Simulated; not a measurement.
Molecular dynamics of C₂H₄FNOSi (part 1 of 2)

System: C₂H₄FNOSi.
Method: RKS revPBE/def2-SVP.

The geometry comes from this level: PBE0-D4/def2-TZVP.

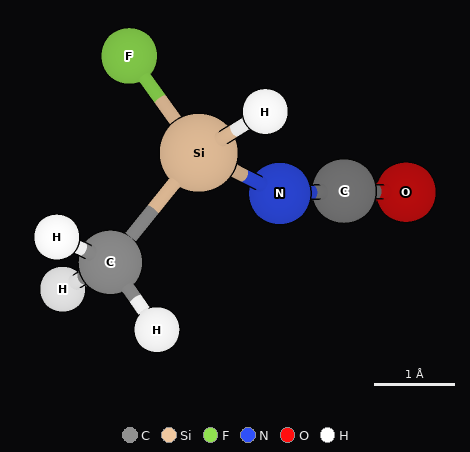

The structure as given in the input (ball-and-stick view, seen at a tilt).

Input
```yaml
crystal:
  periodic: [false, false, false]
  atoms:
    - {symbol: C, position_ang: [-1.318885, -0.731817, 0.573031]}
    - {symbol: Si, position_ang: [0.243811, -0.552451, -0.384718]}
    - {symbol: F, position_ang: [1.343458, -1.551493, 0.196766]}
    - {symbol: N, position_ang: [0.842086, 1.034635, -0.218578]}
    - {symbol: C, position_ang: [1.568176, 1.980182, -0.298089]}
    - {symbol: O, position_ang: [2.243888, 2.924777, -0.355043]}
    - {symbol: H, position_ang: [-1.152048, -0.507511, 1.629027]}
    - {symbol: H, position_ang: [-1.705932, -1.750287, 0.493077]}
    - {symbol: H, position_ang: [-2.079046, -0.045078, 0.192743]}
    - {symbol: H, position_ang: [0.097694, -0.852058, -1.825117]}
basis:
  gaussian: {orbitals: def2-SVP}
hamiltonian: {xc: {name: revPBE}}
md: {timestep: 2 fs, n_steps: 30, ensemble: nvt_nose_hoover, temperature: 1000, initial_velocities: maxwell_boltzmann, seed: 860}
```

Command:
```bash
dft run in.yaml --threads 4 --pin off --events-out ev --progress --plain --max-ram 10444MiB
```

Log
```
Functional definition: revPBE
  name "revPBE"
  cite "Zhang & Yang, Phys. Rev. Lett. 80, 890 (1998) doi:10.1103/PhysRevLett.80.890"
  cite "Perdew, Burke & Ernzerhof, Phys. Rev. Lett. 77, 3865 (1996) doi:10.1103/PhysRevLett.77.3865"
  parameter kappa = 1.245
  parameter beta = 0.06672455060314922
  exchange = pbe_x(kappa = kappa, mu = beta*pi^2/3)
  correlation = pbe_c(beta = beta)
1207 factors; their error is unknown
mean field evaluation 1: about -16248.7056 eV, gradient 7.7e1 eV
mean field evaluation 2: about -16232.6171 eV, gradient 1.1e2 eV
mean field evaluation 4: about -16260.4880 eV, gradient 1.2e1 eV
mean field evaluation 8: about -16260.7628 eV, gradient 3.0e-1 eV
mean field evaluation 16: about -16260.6960 eV, gradient 2.2e-4 eV
mean field -16260.69603776 eV, -597.5695574921 hartree, gradient 5.2e-5 eV, S^2 0.000000; 0 other end points of the search recorded, 0 dependent functions left out
the calculation of the forces begins
reference -16260.69607859 eV, -597.5695589923 hartree; 27, 27 occupied and 81, 81 virtual orbitals, 1207 factors
md step     0: t =     0.00 fs  T =  1000.0 K  F+E_penalty+E_count = -16260.69603776 eV  E_kin = 1.034080 eV  conserved = -16259.66195777 eV  (28 SCF iters)
these checks for a lower state are left out or cut short: starts, cluster_reference, orbital_swaps, neighbouring_geometries, increment
1207 factors; their error is unknown
mean field -16260.46308621 eV, -597.5609966803 hartree, gradient 1.6e-5 eV, S^2 0.000000; 0 other end points of the search recorded, 0 dependent functions left out
the calculation of the forces begins
reference -16260.46312701 eV, -597.5609981799 hartree; 27, 27 occupied and 81, 81 virtual orbitals, 1207 factors
md step     1: t =     2.00 fs  T =   826.7 K  F+E_penalty+E_count = -16260.46308621 eV  E_kin = 0.854878 eV  conserved = -16259.60822257 eV  (31 SCF iters)
[... from here on the SCF iterations and repeated set-up lines of each step are left out, up to the last step ...]
md step     2: t =     4.00 fs  T =   569.1 K  F+E_penalty+E_count = -16260.18514128 eV  E_kin = 0.588544 eV  conserved = -16259.59672227 eV  (32 SCF iters)
md step     3: t =     6.00 fs  T =   489.7 K  F+E_penalty+E_count = -16260.12037282 eV  E_kin = 0.506356 eV  conserved = -16259.61440788 eV  (30 SCF iters)
md step     4: t =     8.00 fs  T =   411.1 K  F+E_penalty+E_count = -16260.02641898 eV  E_kin = 0.425061 eV  conserved = -16259.60216333 eV  (32 SCF iters)
md step     5: t =    10.00 fs  T =   454.6 K  F+E_penalty+E_count = -16260.09736337 eV  E_kin = 0.470116 eV  conserved = -16259.62866487 eV  (31 SCF iters)
md step     6: t =    12.00 fs  T =   499.6 K  F+E_penalty+E_count = -16260.12792590 eV  E_kin = 0.516582 eV  conserved = -16259.61365204 eV  (30 SCF iters)
md step     7: t =    14.00 fs  T =   445.5 K  F+E_penalty+E_count = -16260.07080823 eV  E_kin = 0.460729 eV  conserved = -16259.61346744 eV  (32 SCF iters)
md step     8: t =    16.00 fs  T =   422.5 K  F+E_penalty+E_count = -16260.03527257 eV  E_kin = 0.436847 eV  conserved = -16259.60300718 eV  (31 SCF iters)
md step     9: t =    18.00 fs  T =   465.5 K  F+E_penalty+E_count = -16260.09963332 eV  E_kin = 0.481330 eV  conserved = -16259.62432361 eV  (31 SCF iters)
md step    10: t =    20.00 fs  T =   534.2 K  F+E_penalty+E_count = -16260.12242890 eV  E_kin = 0.552436 eV  conserved = -16259.57785858 eV  (30 SCF iters)
md step    11: t =    22.00 fs  T =   815.2 K  F+E_penalty+E_count = -16260.45808719 eV  E_kin = 0.843032 eV  conserved = -16259.62567233 eV  (31 SCF iters)
md step    12: t =    24.00 fs  T =   894.2 K  F+E_penalty+E_count = -16260.54467156 eV  E_kin = 0.924725 eV  conserved = -16259.63420220 eV  (31 SCF iters)
md step    13: t =    26.00 fs  T =   744.0 K  F+E_penalty+E_count = -16260.34629282 eV  E_kin = 0.769365 eV  conserved = -16259.59477247 eV  (31 SCF iters)
md step    14: t =    28.00 fs  T =   707.3 K  F+E_penalty+E_count = -16260.33447676 eV  E_kin = 0.731419 eV  conserved = -16259.62424345 eV  (32 SCF iters)
md step    15: t =    30.00 fs  T =   575.7 K  F+E_penalty+E_count = -16260.17730380 eV  E_kin = 0.595295 eV  conserved = -16259.60632167 eV  (33 SCF iters)
md step    16: t =    32.00 fs  T =   428.3 K  F+E_penalty+E_count = -16260.02100806 eV  E_kin = 0.442858 eV  conserved = -16259.60509713 eV  (33 SCF iters)
md step    17: t =    34.00 fs  T =   455.2 K  F+E_penalty+E_count = -16260.07208993 eV  E_kin = 0.470746 eV  conserved = -16259.63083219 eV  (31 SCF iters)
md step    18: t =    36.00 fs  T =   461.3 K  F+E_penalty+E_count = -16260.05520813 eV  E_kin = 0.477032 eV  conserved = -16259.61052274 eV  (31 SCF iters)
md step    19: t =    38.00 fs  T =   480.6 K  F+E_penalty+E_count = -16260.08322873 eV  E_kin = 0.497026 eV  conserved = -16259.62171474 eV  (31 SCF iters)
md step    20: t =    40.00 fs  T =   471.4 K  F+E_penalty+E_count = -16260.06027728 eV  E_kin = 0.487448 eV  conserved = -16259.61176658 eV  (32 SCF iters)
md step    21: t =    42.00 fs  T =   461.2 K  F+E_penalty+E_count = -16260.06903297 eV  E_kin = 0.476889 eV  conserved = -16259.63466287 eV  (32 SCF iters)
md step    22: t =    44.00 fs  T =   495.1 K  F+E_penalty+E_count = -16260.04796116 eV  E_kin = 0.512006 eV  conserved = -16259.58238483 eV  (30 SCF iters)
md step    23: t =    46.00 fs  T =   670.9 K  F+E_penalty+E_count = -16260.27506837 eV  E_kin = 0.693804 eV  conserved = -16259.63273616 eV  (30 SCF iters)
md step    24: t =    48.00 fs  T =   686.3 K  F+E_penalty+E_count = -16260.25397247 eV  E_kin = 0.709728 eV  conserved = -16259.60181211 eV  (32 SCF iters)
md step    25: t =    50.00 fs  T =   742.1 K  F+E_penalty+E_count = -16260.31507944 eV  E_kin = 0.767400 eV  conserved = -16259.61189015 eV  (31 SCF iters)
md step    26: t =    52.00 fs  T =   793.9 K  F+E_penalty+E_count = -16260.38401915 eV  E_kin = 0.820933 eV  conserved = -16259.63465306 eV  (32 SCF iters)
md step    27: t =    54.00 fs  T =   615.6 K  F+E_penalty+E_count = -16260.12066052 eV  E_kin = 0.636589 eV  conserved = -16259.56256449 eV  (32 SCF iters)
md step    28: t =    56.00 fs  T =   592.1 K  F+E_penalty+E_count = -16260.16983033 eV  E_kin = 0.612299 eV  conserved = -16259.64218460 eV  (31 SCF iters)
md step    29: t =    58.00 fs  T =   535.3 K  F+E_penalty+E_count = -16260.06366273 eV  E_kin = 0.553495 eV  conserved = -16259.60079955 eV  (31 SCF iters)
these checks for a lower state are left out or cut short: starts, cluster_reference, orbital_swaps, neighbouring_geometries, increment
1207 factors; their error is unknown
mean field -16260.12883770 eV, -597.5487132742 hartree, gradient 1.4e-5 eV, S^2 0.000000; 0 other end points of the search recorded, 0 dependent functions left out
the calculation of the forces begins
reference -16260.12887725 eV, -597.5487147277 hartree; 27, 27 occupied and 81, 81 virtual orbitals, 1207 factors
1207 factors; their error is unknown
mean field evaluation 256: about -16259.7396 eV, gradient 1.5e1 eV
mean field -16260.12883770 eV, -597.5487132742 hartree, gradient 1.4e-5 eV, S^2 0.000000; 1 other end points of the search recorded, 0 dependent functions left out
the calculation of the forces begins
reference -16260.12887725 eV, -597.5487147277 hartree; 27, 27 occupied and 81, 81 virtual orbitals, 1207 factors
md step    30: t =    60.00 fs  T =   592.7 K  F+E_penalty+E_count = -16260.12883770 eV  E_kin = 0.612850 eV  conserved = -16259.61285371 eV  (29 SCF iters)
```

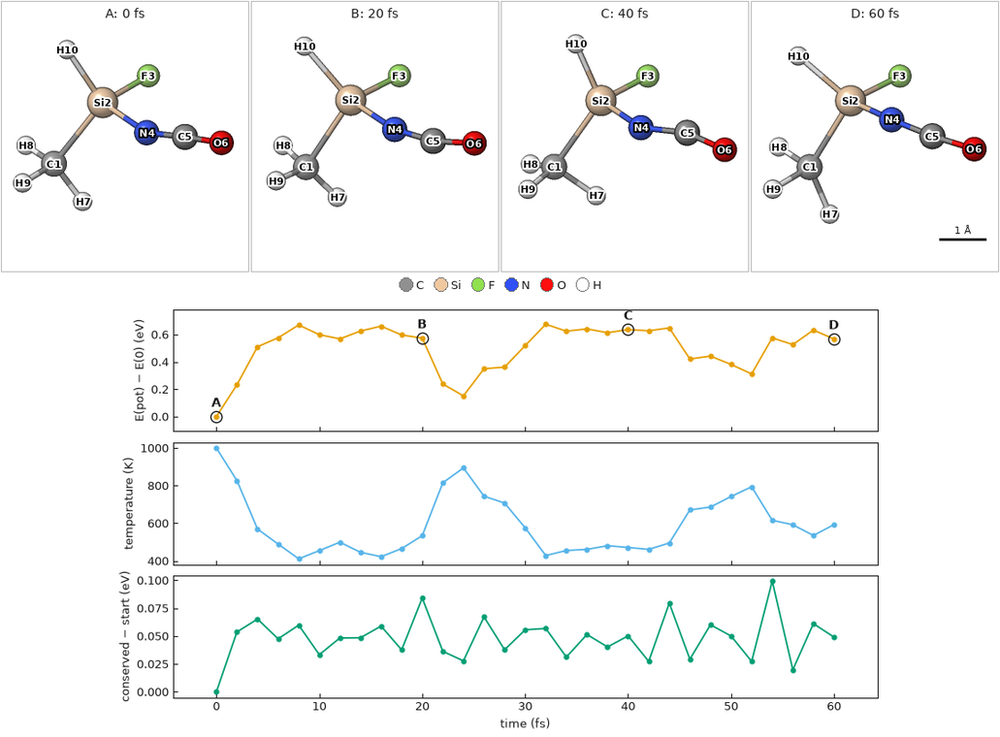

Frames of the molecular dynamics (ball-and-stick, seen at a tilt) above the curves, on which the letters mark them. The trajectory kept here has 31 frames over 60 fs. The temperature starts at 1000 K, ranges from 411 to 1000 K and averages 566 K over the second half. The potential energy ends 0.567 eV above its first value. The conserved quantity stays within 0.099 eV. After an unweighted best fit of the last frame on the first, the root-mean-square displacement is 0.22 Å, and H10 has moved furthest (0.38 Å).

```
Total energy: -16260.12887725 eV, -597.5487147277 hartree
Atom 0 at    -1.238196    -0.641267     0.676132 Å, force    -2.498392     0.103857     3.211680 eV/Å
Atom 1 at     0.222808    -0.548535    -0.433190 Å, force     0.005359    -2.594593     1.423466 eV/Å
Atom 2 at     1.369259    -1.602405     0.260442 Å, force    -0.809960     0.945430    -0.958181 eV/Å
Atom 3 at     0.875261     0.981585    -0.519756 Å, force     1.070660     2.375067    -0.240346 eV/Å
Atom 4 at     1.525536     2.001079    -0.333394 Å, force     0.944809     0.139527     0.034752 eV/Å
Atom 5 at     2.231990     2.952354    -0.170613 Å, force    -1.115233    -0.931350    -0.199987 eV/Å
Atom 6 at    -1.327538    -0.508134     1.905884 Å, force     0.970043    -0.198802    -2.810402 eV/Å
Atom 7 at    -1.660888    -1.662015     0.520224 Å, force     0.260227    -0.188446     0.063917 eV/Å
Atom 8 at    -2.138628    -0.039774     0.362089 Å, force     0.619617     0.157878    -0.254819 eV/Å
Atom 9 at    -0.338878    -1.123067    -1.698072 Å, force     0.552870     0.191432    -0.270081 eV/Å
Dipole moment:    -0.431763    -0.013499    -0.099208 e Å
```

Trajectory as extended XYZ (Å, eV, eV/Å), 20 of the 31 frames kept, from step=0 to step=30
```
10
Properties=species:S:1:pos:R:3:forces:R:3 step=0 time_fs=0.0 energy=-16260.69604 temperature=1000.0
C    -1.3189   -0.7318    0.5730    0.0200   0.0064  -0.0552
Si    0.2438   -0.5525   -0.3847   -1.0087   0.3350  -0.6232
F     1.3435   -1.5515    0.1968    1.2339  -1.1462   0.6484
N     0.8421    1.0346   -0.2186   -0.9156  -0.8746   0.1781
C     1.5682    1.9802   -0.2981    0.0409   0.0583  -0.0114
O     2.2439    2.9248   -0.3550    1.2634   1.7648  -0.1036
H    -1.1520   -0.5075    1.6290    0.0722   0.1165   0.5493
H    -1.7059   -1.7503    0.4931   -0.2207  -0.5224  -0.0305
H    -2.0790   -0.0451    0.1927   -0.4179   0.3435  -0.1729
H     0.0977   -0.8521   -1.8251   -0.0675  -0.0812  -0.3791
10
Properties=species:S:1:pos:R:3:forces:R:3 step=2 time_fs=4.0 energy=-16260.18514 temperature=569.1
C    -1.2640   -0.6974    0.5893   -4.0727  -1.6717   0.0959
Si    0.2485   -0.5566   -0.3985   -1.0295   0.1718  -1.6817
F     1.3413   -1.5604    0.2124    0.9350  -0.9068   0.2581
N     0.8394    1.0184   -0.2398   -0.1544   0.5355   0.0378
C     1.5198    2.0112   -0.2830    0.4958  -0.5623  -0.2357
O     2.2627    2.9139   -0.3485    0.4473   1.2882   0.0777
H    -1.3622   -0.4746    1.6856    0.9268  -0.6223  -0.2077
H    -1.6723   -1.8177    0.3340    0.7999   2.0240   0.9608
H    -2.2051   -0.0834    0.3039    1.3088  -0.4015  -0.5525
H    -0.0277   -0.8776   -1.9267    0.3428   0.1452   1.2473
10
Properties=species:S:1:pos:R:3:forces:R:3 step=3 time_fs=6.0 energy=-16260.12037 temperature=489.7
C    -1.2542   -0.6886    0.5953   -3.5130  -0.7030   1.4732
Si    0.2487   -0.5582   -0.4087   -0.9300   0.0256  -1.0959
F     1.3432   -1.5678    0.2212    0.6408  -0.6424   0.0023
N     0.8368    1.0114   -0.2502    0.2086   1.2532  -0.0248
C     1.4973    2.0241   -0.2763    1.2020  -0.3160  -0.3892
O     2.2746    2.9138   -0.3451   -0.4398   0.4942   0.2024
H    -1.4214   -0.4834    1.7350    1.2906  -0.8288  -1.3134
H    -1.6106   -1.7386    0.3025    0.2076   0.4874   0.8786
H    -2.2040   -0.1239    0.3326    0.9047   0.1317  -0.8491
H    -0.0743   -0.8832   -1.9154    0.4285   0.0979   1.1158
10
Properties=species:S:1:pos:R:3:forces:R:3 step=5 time_fs=10.0 energy=-16260.09736 temperature=454.6
C    -1.2606   -0.6708    0.6235   -0.2199   0.2527  -0.3076
Si    0.2455   -0.5614   -0.4319   -0.4136   0.0214   2.0127
F     1.3504   -1.5860    0.2383    0.0079  -0.0197  -0.5037
N     0.8340    1.0091   -0.2713    0.4971   1.8907  -0.1465
C     1.4659    2.0476   -0.2672    2.2134  -0.1144  -0.6200
O     2.2932    2.9156   -0.3366   -1.6071  -0.3807   0.3707
H    -1.3919   -0.5881    1.6957    0.8450  -0.1057   0.9000
H    -1.5061   -1.6529    0.3089   -0.7994  -2.2595   0.0869
H    -2.1441   -0.1569    0.2818   -0.6340   1.0476  -0.8961
H    -0.1211   -0.8897   -1.7938    0.1106  -0.3325  -0.8962
10
Properties=species:S:1:pos:R:3:forces:R:3 step=6 time_fs=12.0 energy=-16260.12793 temperature=499.6
C    -1.2663   -0.6589    0.6398   -1.2154  -2.1040  -3.2036
Si    0.2428   -0.5629   -0.4406   -0.0959  -0.0310   3.1478
F     1.3543   -1.5954    0.2456   -0.2343   0.2732  -0.6968
N     0.8345    1.0156   -0.2825    0.3591   1.6835  -0.1860
C     1.4603    2.0588   -0.2655    2.1712  -0.3997  -0.6604
O     2.2972    2.9154   -0.3310   -1.5364  -0.1805   0.3835
H    -1.3202   -0.6564    1.6916    0.3894   0.2821   1.9587
H    -1.5018   -1.7517    0.3165   -0.1899   0.8592   0.6752
H    -2.1442   -0.1143    0.2005    0.4038   0.0793   0.2089
H    -0.1335   -0.9070   -1.7605   -0.0517  -0.4621  -1.6273
```

Time and hardware: the run behind this (10 atoms in its input) took 28 s of wall time on 4 threads of Arm Neoverse V2. The host was shared, and the program was a development build.
